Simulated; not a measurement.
# CsBr: vibrational heat capacity

CsBr in the cubic space group Pm3̄m, with a = 4.286 Å. The phonons behind the curve were computed with PBE by density-functional perturbation theory on 4 × 4 × 4 wavevectors (a plane-wave cutoff of 420 eV and 8 × 8 × 8 k-points).

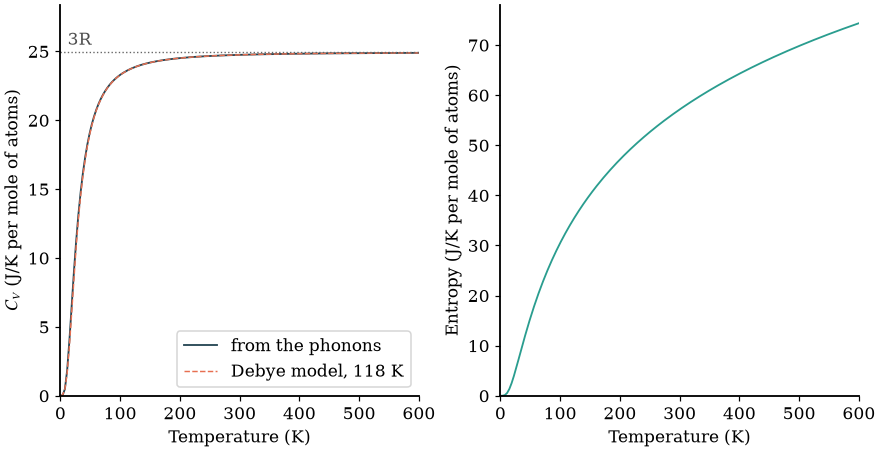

At 300 K the heat capacity is 24.7 J/K per mole of atoms, 99 % of the classical 3R = 24.9. Half of 3R is reached at 29 K and 90 % at 80 K. The highest phonon frequency is 109 cm⁻¹, which corresponds to 157 K: far below that temperature the stiffest modes are hardly excited. The dashed line is a Debye model with 118 K, taken from the second moment of the spectrum. It departs most near 19 K, where it is 0.5 J/K lower than the sum over the computed modes. The vibrational entropy at 300 K is 57.1 J/K per mole of atoms. The calculation is harmonic and at constant volume, so a measured heat capacity at constant pressure lies somewhat higher at high temperature.

Run time: 66 s on 4 threads of AMD EPYC 9R14 (Zen 4), shared host (DFPT phonons, PBE, CsBr, 2 atoms, k-mesh 8×8×8, cutoff 420 eV, q-mesh 4×4×4).
